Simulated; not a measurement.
# Phonon branches of RbH

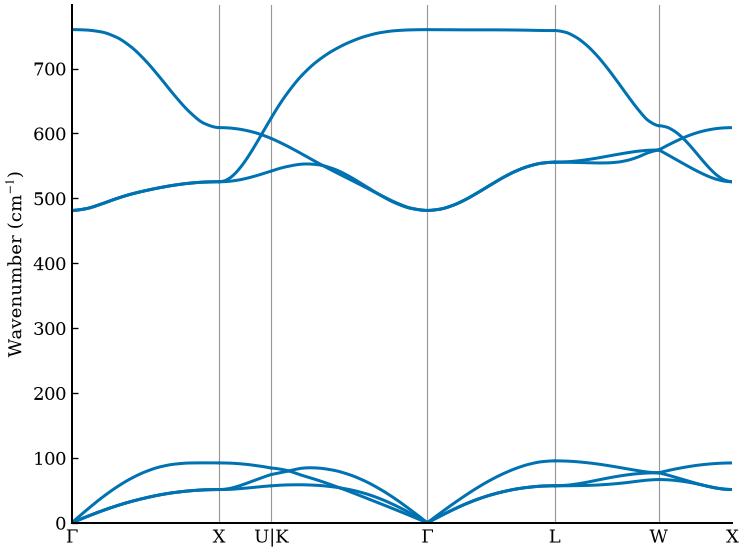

RbH in the cubic space group Fm3̄m, with a = 5.788 Å. Frequencies computed with LDA by linear response on a 4 × 4 × 4 mesh of wavevectors, at the computed lattice constants.

Six branches are drawn, three for each of the two atoms of the primitive cell. Between 95.4 and 481 cm⁻¹ there are no modes; this gap parts the acoustic from the optical branches on these lines. The slopes of the acoustic branches next to Γ give speeds of sound towards X of 1.6 km/s for the two transverse waves and 3.4 km/s for the longitudinal one. Close to Γ the long-range electric field of the longitudinal optical vibrations matters: towards X the highest mode starts at 760 cm⁻¹, while without that field no zone-centre mode would lie above 481 cm⁻¹.

| point | frequencies (cm⁻¹) |
| --- | --- |
| Γ | 0.0 (3×), 481 (2×), 760 |
| X | 51.2 (2×), 92.2, 526 (2×), 609 |
| U, K | 56.9, 74.3, 84.3, 542, 592, 624 |
| L | 57.0 (2×), 95.4, 556 (2×), 758 |
| W | 66.6, 77.0 (2×), 574 (2×), 612 |

The run (DFPT phonons, LDA, RbH, 2 atoms, k-mesh 8×8×8, cutoff 420 eV, q-mesh 4×4×4) took 41 s on 4 threads of Arm Neoverse V1, shared host.
